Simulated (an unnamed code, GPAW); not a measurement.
# Polarisability and absorbance of two-dimensional TiBr (model structure)

A sheet has no bulk dielectric constant, so the results for TiBr (model structure) are given per area. The cell was made here by substitution or stacking, whether or not such a phase is known. The cell is first relaxed with the unnamed code.

Program: GPAW 26.7.0. Level of theory: DFT, PBE, plane-wave PAW (GPAW data sets), scalar-relativistic, RPA, optical limit. Results are calculated unless marked as measured.

### 1. The structure

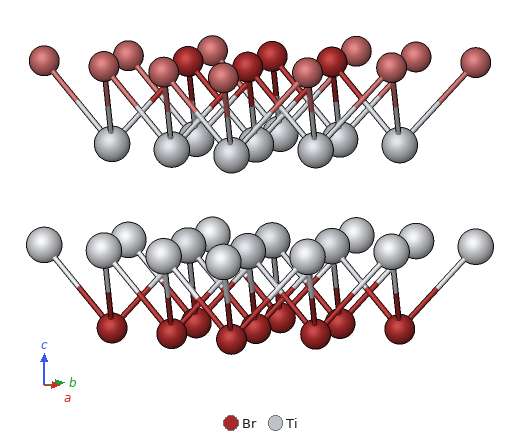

The starting structure, seen from the side, with the c axis up (bromine red, titanium light grey). 2×2×1 cells are drawn. Some periodic images of atoms are drawn too.

The cell holds 4 atoms: 2 Br and 2 Ti. Cell: a = 3.296 Å, b = 3.296 Å, c = 35.902 Å, α = 90.0°, β = 90.0°, γ = 120.0°. All Zr replaced by Ti in a single layer of ZrBr. Vacuum lies along c. The height across the vacuum is the one that the program set for its solve, not the one typed.

### 2. Relaxation

The structure was built or cut out here, so it is relaxed before any spectrum is computed.

This step: DFT, PBE, plane-wave PAW, default files, scalar-relativistic, relaxation (unnamed code).

input.yaml

```yaml
crystal:
  lattice:
    - [3.2963050273, 2.9e-09, 0.0]
    - [-1.6481525162, 2.8546838909, 0.0]
    - [0.0, 0.0, 22.34130055]
  atoms:
    - { symbol: Br, position: [0.0, 0.0, 0.3645758] }
    - { symbol: Br, position: [0.3333333333, 0.6666666667, 0.6354242] }
    - { symbol: Ti, position: [0.0, 0.0, 0.55268295] }
    - { symbol: Ti, position: [0.3333333333, 0.6666666667, 0.44731705] }
  periodic: [true, true, false]
kpoints:
  mp_grid: { grid: [8, 8, 1] }
scf:
  occupations: { method: fermi_dirac, width: 0.05 }
hamiltonian:
  xc: pbe
output:
  forces: true
  stress: true
relax:
  f_tol: 0.02
  max_steps: 50
  cell: {}
```

Launch:

```sh
$ dft run input.yaml --threads 1 --pin off --max-ram 4096MiB --backend cpu --events-out ev --progress --plain --runs-dir out
```

Numbers of over 12 decimals in the logs are rounded to 6 here.

Output:

```text
Warning: crystal.periodic: the lattice vector that does not repeat stood 0.000° off the slab's normal, 22.341 Å along it as the deck builds it. The run solves the slab on a vector along the normal, 35.902 Å long, with every atom where it was (on the deck's vector they left 16.29 Å outside them, and the widest stretch free of ions among them is 2.35 Å). A fractional position that the run reports is one of the run's ce [...]
crystal.periodic: the lattice vector that does not repeat stood 0.000° off the slab's normal, 22.341 Å along it as the deck builds it. The run solves the slab on a vector along the normal, 35.902 Å long, with every atom where it was (on the deck's vector they left 16.29 Å outside them, and the widest stretch free of ions among them is 2.35 Å). A fractional position that the run reports is one of the run's cell, which [...]
Engine: dft, aarch64-unknown-linux-gnu
Pseudopotentials: kind: paw
Pseudopotential: Br, paw, valence charge 7, recommended cutoff 420 eV (normal), Br.paw
Pseudopotential: Ti, paw, valence charge 12, recommended cutoff 420 eV (normal), Ti.paw
Functional definition: PBE
  parameter kappa = 0.804
  parameter beta = 0.066725
  exchange = pbe_x(kappa = kappa, mu = beta*pi^2/3)
  correlation = pbe_c(beta = beta)
Crystal: 4 atoms, lattice volume = 337.837 Å³
Basis set: ecut = 420 eV, 6707 PW (Γ), exchange–correlation on 48×48×480 points (8 copies of the dense FFT grid, shifted against one another)
Bands: 23, of which v1, the nominal top of the filled ones, is band 19 counted from 1 (18 counted from 0)
Symmetry: 12 space group operations
Space group: P-3m1 (ITA 164), of the structure as read, at distance tolerance 7.0e-5 Å
k-points: 10 of 64
Non-local potential: Br, projectors of the file, l = 0: 2, l = 1: 2, l = 2: 2
Non-local potential: Ti, projectors of the file, l = 0: 3, l = 1: 2, l = 2: 3, l = 3: 1
PAW form: soft (Blöchl's): semilocal exchange-correlation on the pseudo side does not see the compensation charge
PAW one-centre angular grid: Br, 110 points (default); XC on 64 Gauss nodes
PAW one-centre angular grid: Ti, 590 points (default); XC on 64 Gauss nodes
Initial density: superposition of atomic densities (neutral atoms: chi_scale 0, normalization atom), corrected by the library's trained network
Initial wavefunctions: pseudopotential atomic-orbital guess
Functional: x = pbe(κ = 0.804, μ = 0.219515), c = pbe(β = 0.066725)
SCF iter   1: F=—  HF=-10568.556631 eV  |F-HF|=—  |Δ(HF+E_count)|=         —  Δρ=2.34e-3  dr2=3.69e-2  ethr=1.77e-3  ⟨swp⟩=9.7  Hψ=1388  notcnv=0
preconditioner: auto → LDOS  [metal: Δε(μ)=0.046 eV  Ē_g=6.810 eV  σ=0.050 eV  W_gap=0.22  n_scr=20 (ndim 8)  ℏωp=9.5 eV  f_vac=0.724  D(μ)=3.21/eV (n_scr^D=14)  β→1.0]
SCF iter   2: F=—  HF=-10568.572466 eV  |F-HF|=—  |Δ(HF+E_count)|=   1.58e-2  Δρ=2.42e-3  dr2=1.18e-1  ethr=9.72e-5  ⟨swp⟩=3.4  Hψ=639  notcnv=0
SCF iter   3: F=—  HF=-10568.554575 eV  |F-HF|=—  |Δ(HF+E_count)|=   1.79e-2  Δρ=3.98e-4  dr2=2.35e-3  ethr=9.72e-5  ⟨swp⟩=2.1  Hψ=359  notcnv=0
SCF iter   4: F=—  HF=-10568.554411 eV  |F-HF|=—  |Δ(HF+E_count)|=   1.64e-4  Δρ=1.34e-4  dr2=5.04e-5  ethr=6.19e-6  ⟨swp⟩=3.3  Hψ=449  notcnv=0
SCF iter   5: F=—  HF=-10568.554344 eV  |F-HF|=—  |Δ(HF+E_count)|=   6.73e-5  Δρ=3.78e-5  dr2=4.81e-6  ethr=1.33e-7  ⟨swp⟩=3.2  Hψ=495  notcnv=0
SCF iter   6: F=—  HF=-10568.554345 eV  |F-HF|=—  |Δ(HF+E_count)|=   6.61e-7  Δρ=1.04e-5  dr2=3.46e-7  ethr=1.26e-8  ⟨swp⟩=3.1  Hψ=512  notcnv=0
SCF iter   7: F=-10568.554345 eV  HF=-10568.554345 eV  |F-HF|=7.10e-8  |Δ(HF+E_count)|=   3.86e-7  Δρ=2.83e-6  dr2=2.33e-8  ethr=2.63e-10  ⟨swp⟩=7.4  Hψ=1166  notcnv=0
SCF 1 converged in 7 iterations: F = -10568.554345 eV  dr2 = 2.33e-8
  greatest PAW one-centre occupation: 0.999 electrons in one spin orbital (limit 2), on the Ti atom at site 3 (counted from 0), in its partial waves of l = 0
relax step   1: F+E_penalty+E_count = -10568.55434500 eV  Δ(F+E_penalty+E_count) = +0.000e0 eV  max|allowed force component| = 4.308e-1 eV/Å  Δτ_max = 0.0000 Å  P = -0.599 N/m  Ω = 337.837 Å³  fix = [c, alpha, beta]  reactions: c -0.000 N/m  (7 SCF iters, dr2 threshold 1.00e-7 eV, accepted)
Crystal: 4 atoms, lattice volume = 337.531 Å³
Initial density: handed on by an earlier stage of this run
Initial wavefunctions: those handed on with the density
iter 1 solved again at ethr=8.76e-4 eV; its pass at ethr=3.10e-3 eV (dr2=3.33e-1 eV) is discarded
SCF iter   1: F=—  HF=-10568.570005 eV  |F-HF|=—  |Δ(HF+E_count)|=         —  Δρ=7.49e-3  dr2=3.41e-1  ethr=8.76e-4  ⟨swp⟩=1.6  Hψ=1964  notcnv=0
preconditioner: auto → LDOS  [metal: Δε(μ)=0.042 eV  Ē_g=6.606 eV  σ=0.050 eV  W_gap=0.20  n_scr=20 (ndim 8)  ℏωp=9.5 eV  f_vac=0.737  D(μ)=2.84/eV (n_scr^D=14)  β→1.0]
SCF iter   2: F=—  HF=-10568.580673 eV  |F-HF|=—  |Δ(HF+E_count)|=   1.07e-2  Δρ=4.82e-3  dr2=3.47e-1  ethr=8.76e-4  ⟨swp⟩=4.0  Hψ=477  notcnv=0
SCF iter   3: F=—  HF=-10568.534756 eV  |F-HF|=—  |Δ(HF+E_count)|=   4.59e-2  Δρ=1.47e-3  dr2=3.48e-2  ethr=8.76e-4  ⟨swp⟩=2.6  Hψ=446  notcnv=0
SCF iter   4: F=—  HF=-10568.530229 eV  |F-HF|=—  |Δ(HF+E_count)|=   4.53e-3  Δρ=3.90e-4  dr2=5.56e-4  ethr=9.16e-5  ⟨swp⟩=2.8  Hψ=390  notcnv=0
SCF iter   5: F=—  HF=-10568.530411 eV  |F-HF|=—  |Δ(HF+E_count)|=   1.82e-4  Δρ=1.07e-4  dr2=4.14e-5  ethr=1.46e-6  ⟨swp⟩=3.4  Hψ=493  notcnv=0
SCF iter   6: F=—  HF=-10568.530402 eV  |F-HF|=—  |Δ(HF+E_count)|=   8.67e-6  Δρ=2.57e-5  dr2=2.96e-6  ethr=1.09e-7  ⟨swp⟩=2.9  Hψ=443  notcnv=0
SCF iter   7: F=-10568.530404 eV  HF=-10568.530404 eV  |F-HF|=1.43e-7  |Δ(HF+E_count)|=   1.94e-6  Δρ=7.18e-6  dr2=1.65e-7  ethr=1.05e-9  ⟨swp⟩=8.0  Hψ=1195  notcnv=0
SCF 2 converged in 7 iterations: F = -10568.530404 eV  dr2 = 1.65e-7
relax step   2: F+E_penalty+E_count = -10568.53040431 eV  Δ(F+E_penalty+E_count) = +2.394e-2 eV  max|allowed force component| = 1.484e0 eV/Å  Δτ_max = 0.1951 Å  P = +0.971 N/m  Ω = 337.531 Å³  energy of the carried Pulay correction = +6.947e-6 eV  fix = [c, alpha, beta]  (7 SCF iters, dr2 threshold 4.00e-7 eV, rejected (line search))
Crystal: 4 atoms, lattice volume = 340.053 Å³
Basis set: ecut = 420 eV, 6731 PW (Γ), exchange–correlation on 48×48×480 points (8 copies of the dense FFT grid, shifted against one another)
iter 1 solved again at ethr=2.50e-4 eV; its pass at ethr=3.10e-3 eV (dr2=9.50e-2 eV) is discarded
SCF iter   1: F=—  HF=-10568.653891 eV  |F-HF|=—  |Δ(HF+E_count)|=         —  Δρ=4.50e-3  dr2=9.11e-2  ethr=2.50e-4  ⟨swp⟩=2.6  Hψ=1908  notcnv=0
preconditioner: auto → LDOS  [metal: Δε(μ)=0.046 eV  Ē_g=7.005 eV  σ=0.050 eV  W_gap=0.22  n_scr=20 (ndim 8)  ℏωp=9.4 eV  f_vac=0.729  D(μ)=3.17/eV (n_scr^D=14)  β→1.0]
SCF iter   2: F=—  HF=-10568.645901 eV  |F-HF|=—  |Δ(HF+E_count)|=   7.99e-3  Δρ=1.81e-3  dr2=3.03e-2  ethr=2.40e-4  ⟨swp⟩=3.9  Hψ=449  notcnv=0
SCF iter   3: F=—  HF=-10568.644853 eV  |F-HF|=—  |Δ(HF+E_count)|=   1.05e-3  Δρ=8.72e-4  dr2=1.39e-2  ethr=7.98e-5  ⟨swp⟩=2.1  Hψ=446  notcnv=0
SCF iter   4: F=—  HF=-10568.643101 eV  |F-HF|=—  |Δ(HF+E_count)|=   1.75e-3  Δρ=3.65e-4  dr2=1.45e-3  ethr=3.65e-5  ⟨swp⟩=2.3  Hψ=311  notcnv=0
SCF iter   5: F=—  HF=-10568.643050 eV  |F-HF|=—  |Δ(HF+E_count)|=   5.20e-5  Δρ=7.82e-5  dr2=3.23e-5  ethr=3.83e-6  ⟨swp⟩=2.7  Hψ=401  notcnv=0
SCF iter   6: F=—  HF=-10568.643104 eV  |F-HF|=—  |Δ(HF+E_count)|=   5.40e-5  Δρ=2.54e-5  dr2=4.86e-6  ethr=8.50e-8  ⟨swp⟩=3.4  Hψ=504  notcnv=0
SCF iter   7: F=—  HF=-10568.643113 eV  |F-HF|=—  |Δ(HF+E_count)|=   9.21e-6  Δρ=5.72e-6  dr2=1.24e-7  ethr=1.28e-8  ⟨swp⟩=2.7  Hψ=340  notcnv=0
SCF iter   8: F=—  HF=-10568.643060 eV  |F-HF|=—  |Δ(HF+E_count)|=   5.27e-5  Δρ=1.86e-6  dr2=1.21e-8  ethr=3.26e-10  ⟨swp⟩=3.6  Hψ=555  notcnv=0
SCF iter   9: F=—  HF=-10568.643060 eV  |F-HF|=—  |Δ(HF+E_count)|=   1.32e-8  Δρ=2.79e-7  dr2=2.70e-10  ethr=3.20e-11  ⟨swp⟩=3.8  Hψ=541  notcnv=0
SCF iter  10: F=—  HF=-10568.643060 eV  |F-HF|=—  |Δ(HF+E_count)|=   2.02e-9  Δρ=1.80e-7  dr2=6.44e-11  ethr=1.00e-12  ⟨swp⟩=3.6  Hψ=584  notcnv=0
SCF iter  11: F=-10568.643060 eV  HF=-10568.643060 eV  |F-HF|=1.46e-11  |Δ(HF+E_count)|=  2.31e-10  Δρ=2.60e-8  dr2=2.68e-12  ethr=1.00e-12  ⟨swp⟩=9.6  Hψ=1522  notcnv=0
SCF 3 converged in 11 iterations: F = -10568.643060 eV  dr2 = 2.68e-12
relax step   3: F+E_penalty+E_count = -10568.64306003 eV  Δ(F+E_penalty+E_count) = -8.872e-2 eV  max|allowed force component| = 1.935e-1 eV/Å  Δτ_max = 0.0960 Å  P = -0.368 N/m  Ω = 340.053 Å³  energy of the carried Pulay correction = -5.018e-5 eV  fix = [c, alpha, beta]  reactions: c -0.000 N/m  (11 SCF iters, accepted)
[...]
relax step   4: F+E_penalty+E_count = -10568.65178431 eV  Δ(F+E_penalty+E_count) = -8.724e-3 eV  max|allowed force component| = 6.330e-2 eV/Å  Δτ_max = 0.0429 Å  P = +0.131 N/m  Ω = 339.432 Å³  energy of the carried Pulay correction = -3.616e-5 eV  fix = [c, alpha, beta]  reactions: c +0.000 N/m  (6 SCF iters, dr2 threshold 4.00e-7 eV, accepted)
[...]
relax step   5: F+E_penalty+E_count = -10568.65235841 eV  Δ(F+E_penalty+E_count) = -5.741e-4 eV  max|allowed force component| = 2.214e-3 eV/Å  Δτ_max = 0.0081 Å  P = +0.031 N/m  Ω = 339.581 Å³  energy of the carried Pulay correction = -3.952e-5 eV  fix = [c, alpha, beta]  reactions: c +0.000 N/m  (5 SCF iters, dr2 threshold 2.50e-7 eV, accepted)
Initial wavefunctions: pseudopotential atomic-orbital guess (no wavefunctions were taken with the density)
iter 1 solved again at ethr=4.31e-7 eV; its pass at ethr=3.10e-3 eV (dr2=1.64e-4 eV) is discarded
SCF iter   1: F=—  HF=-10568.651935 eV  |F-HF|=—  |Δ(HF+E_count)|=         —  Δρ=4.00e-5  dr2=2.04e-7  ethr=4.31e-7  ⟨swp⟩=6.3  Hψ=2522  notcnv=0
eigensolver tolerance schedule: the retry pair's looser diagonalisation over-reported the residual by 801.13 of it (diagonalisation noise at 0.13 of the residual, at the tolerance the schedule requests for it); recorded, not acted on — ethr = c·dr2/N_el stays at c = 1.0e-1
preconditioner: auto → LDOS  [metal: Δε(μ)=0.050 eV  Ē_g=6.901 eV  σ=0.050 eV  W_gap=0.24  n_scr=20 (ndim 8)  ℏωp=9.5 eV  f_vac=0.732  D(μ)=2.91/eV (n_scr^D=14)  β→1.0]
SCF iter   2: F=—  HF=-10568.652407 eV  |F-HF|=—  |Δ(HF+E_count)|=   4.72e-4  Δρ=3.76e-6  dr2=1.85e-7  ethr=5.38e-10  ⟨swp⟩=4.8  Hψ=733  notcnv=0
SCF iter   3: F=—  HF=-10568.652400 eV  |F-HF|=—  |Δ(HF+E_count)|=   6.66e-6  Δρ=2.94e-6  dr2=1.01e-7  ethr=4.87e-10  ⟨swp⟩=2.5  Hψ=370  notcnv=0
SCF iter   4: F=—  HF=-10568.652404 eV  |F-HF|=—  |Δ(HF+E_count)|=   4.00e-6  Δρ=1.37e-6  dr2=1.40e-8  ethr=2.67e-10  ⟨swp⟩=2.1  Hψ=320  notcnv=0
SCF iter   5: F=—  HF=-10568.652407 eV  |F-HF|=—  |Δ(HF+E_count)|=   2.56e-6  Δρ=3.51e-7  dr2=1.75e-9  ethr=3.68e-11  ⟨swp⟩=2.6  Hψ=358  notcnv=0
SCF iter   6: F=-10568.652407 eV  HF=-10568.652407 eV  |F-HF|=4.55e-10  |Δ(HF+E_count)|=   6.83e-8  Δρ=6.17e-8  dr2=1.32e-11  ethr=1.00e-12  ⟨swp⟩=9.6  Hψ=1970  notcnv=0
SCF 6 converged in 6 iterations: F = -10568.652407 eV  dr2 = 1.32e-11
relax step   6: F+E_penalty+E_count = -10568.65240669 eV  Δ(F+E_penalty+E_count) = -4.827e-5 eV  max|allowed force component| = 2.300e-3 eV/Å  Δτ_max = 0.0000 Å  P = +0.030 N/m  Ω = 339.581 Å³  fix = [c, alpha, beta]  reactions: c +0.000 N/m  stress off target by 3.03e-2 N/m on what of the cell is left free  SCF on the basis re-selected at this cell (its energy is not comparable with the rows above)  (6 SCF iters)
basis re-selected at this cell: Δ(F+E_penalty+E_count) = -4.827e-5 eV, ΔP = -0.001 N/m vs the last step (what re-selecting the basis moved, of the pressure what is left beyond the Pulay correction that the steps carried, after the strain that the cell walked since its last selection, with what the two solves' SCF thresholds leave and, on support functions, any second-order correction that the steps lacked; it is no m [...]
SCF converged after 6 iterations
Free energy (F): -10568.652407 eV
Harris-Foulkes:  -10568.652407 eV  (|F-HF|=4.55e-10)
Internal energy: -10568.629118 eV  (E = F + TS)
E sigma→0 (E₀):  -10568.640762 eV
Entropy (-TS):   -0.023288 eV (-5.822 meV/atom)
Fermi energy:    -4.089496 eV
--- Per-component energies (eV) ---
  E_band       = -915.797972
  E_kinetic    = 810.298919
  E_local      = -94108.290071  (includes V_loc(G=0)·N_el)
  E_nonlocal   = 158.168731
  E_hartree    = 46519.585171
  E_xc         = -723.564759
  E_vxc        = -450.662474  (∫ρ·V_xc dr)
  E_paw        = -6588.435292  (= ΣΔE_a)
  E_vpaw       = -364.484222  (= ΣTr[D̂ρ^β])
  E_aug_tail   = 0.000253  (compensation charges beyond the density's cutoff)
  E_ewald      = 43363.607930
  E_smearing   = -0.023288  (= −TS)
  E_closure    = 0.000000  (closes the sum)
  Σ components = -10568.652407   (vs F -10568.652407, Δ=0.00e0)
--- Forces (eV/Å), atoms counted from 1 ---
  atom   1  Br    -0.00000000     0.00000000     0.00230042
  atom   2  Br     0.00000000    -0.00000000    -0.00230042
  atom   3  Ti     0.00000000    -0.00000000     0.00021511
  atom   4  Ti    -0.00000000     0.00000000    -0.00021511
  max |Σ_I F_I| component: 1.39e-17 eV/Å
--- 2D stress c σ (N/m, compression-positive) ---
        0.030252      -0.000000       0.000000
       -0.000000       0.030252       0.000000
        0.000000       0.000000       0.000000
  P = ½ c Tr σ = 0.0303 N/m
--- Relaxed structure (5 steps of the walk, 4 accepted, 1 SCFs on fresh bases) ---
  F+E_penalty+E_count = -10568.65240669 eV   max|allowed force component| = 2.300e-3 eV/Å   (the final SCF, on the basis selected at the relaxed cell)
  cell:  # Å, volume = 339.5805 Å³
    - [3.304802, 2.9297761116219656e-9, 0]
    - [-1.652401, 2.862043, 0]
    - [0, 0, 35.902211]
  atoms:
    - { symbol: Br, position: [-4.05535672630655e-17, -5.242513506175085e-18, 0.230514] }
    - { symbol: Br, position: [0.333333, 0.666667, 0.391768] }
    - { symbol: Ti, position: [-4.6135068726772e-17, -8.033264240170933e-18, 0.341573] }
    - { symbol: Ti, position: [0.333333, 0.666667, 0.280709] }
```

Elapsed: 34 s, on 1 thread of Arm Neoverse V1, shared host; peak memory 0.5 GiB.

With the open boundary the program solves in a cell lengthened to 35.9 Å along the normal; volumes below are of that cell.

The steps of the relaxation:

| step | energy less that of the first step (eV) | largest force component (eV/Å) | volume (Å³) |
| --- | --- | --- | --- |
| 1 | 0.0000 | 0.4308 | 337.84 |
| 2 | 0.0239 | 1.4837 | 337.53 |
| 3 | -0.0887 | 0.1935 | 340.05 |
| 4 | -0.0974 | 0.0633 | 339.43 |
| 5 | -0.0980 | 0.0022 | 339.58 |
| 6* | -0.0981 | 0.0023 | 339.58 |

Relaxation steps marked * repeat the geometry before them on a plane-wave basis chosen anew for their cell, so energy and pressure can jump there. Relaxation step 2 was tried and not accepted.

Forces are held to the 12 operations that the run works with; a distortion that breaks them can't arise in this run.

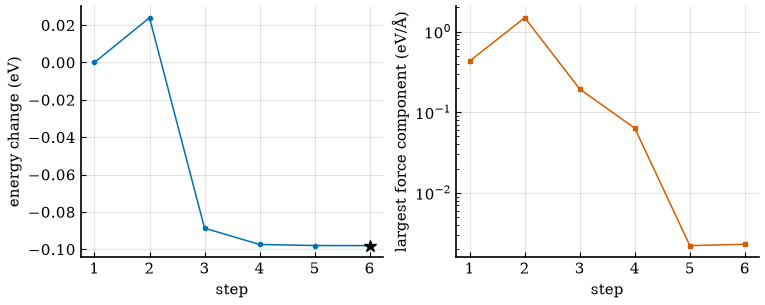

Energy and largest force along the relaxation. Stars mark steps on a basis chosen anew.

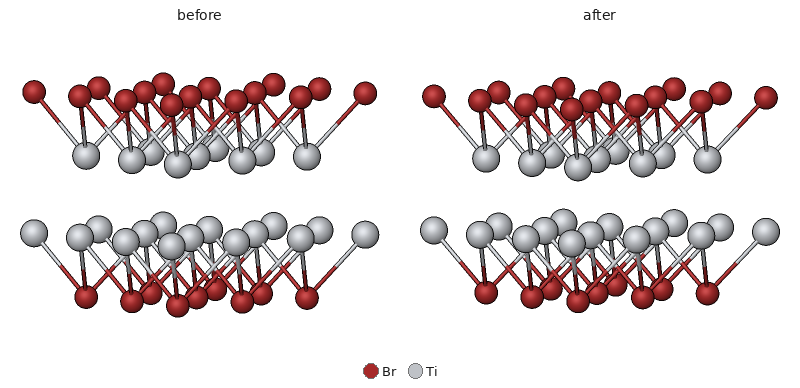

Before and after, at one scale.

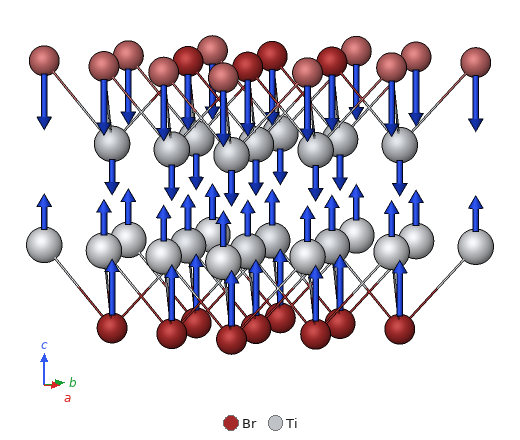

Displacements in the relaxation, exaggerated, measured against the changing cell; the longest in the cell stands for 0.13 Å. 2×2×1 cells are drawn. Some periodic images of atoms are drawn too.

| cell as run | before | after | change |
| --- | --- | --- | --- |
| a (Å) | 3.296 | 3.305 | +0.3 % |
| b (Å) | 3.296 | 3.305 | +0.3 % |

The atoms that moved most (Å, along periodic axes as changes of fractional coordinates times the final cell, across vacuum about the mean position):

| atom | dx | dy | dz | length |
| --- | --- | --- | --- | --- |
| Br1 | 0.000 | 0.000 | 0.131 | 0.131 |
| Br2 | 0.000 | 0.000 | -0.131 | 0.131 |
| Ti4 | 0.000 | 0.000 | 0.084 | 0.084 |
| Ti3 | 0.000 | 0.000 | -0.084 | 0.084 |

The relaxed structure:

```xyz
4
Lattice="3.3048 0.0000 0.0000 -1.6524 2.8620 0.0000 0.0000 0.0000 35.9022" Properties=species:S:1:pos:R:3
Br    0.0000    0.0000    8.2760
Br    0.0000    1.9080   14.0653
Ti    0.0000    0.0000   12.2632
Ti    0.0000    1.9080   10.0781
```

The relaxation ends with a largest force component of 0.0023 eV/Å.

(Continued in part 2 of 2.)

[Machine, clock and banner lines and Python warnings are left out of the logs.]

[Logs are printed without paths, hosts, clocks, repeated set-up lines and the standing remarks that a program may print on its own settings, such as how far it seeks lower states.]

[Hosts, paths, dates, database ids (printed as entryN), source tags and the programs' standing remarks are cut or masked in the printed files.]
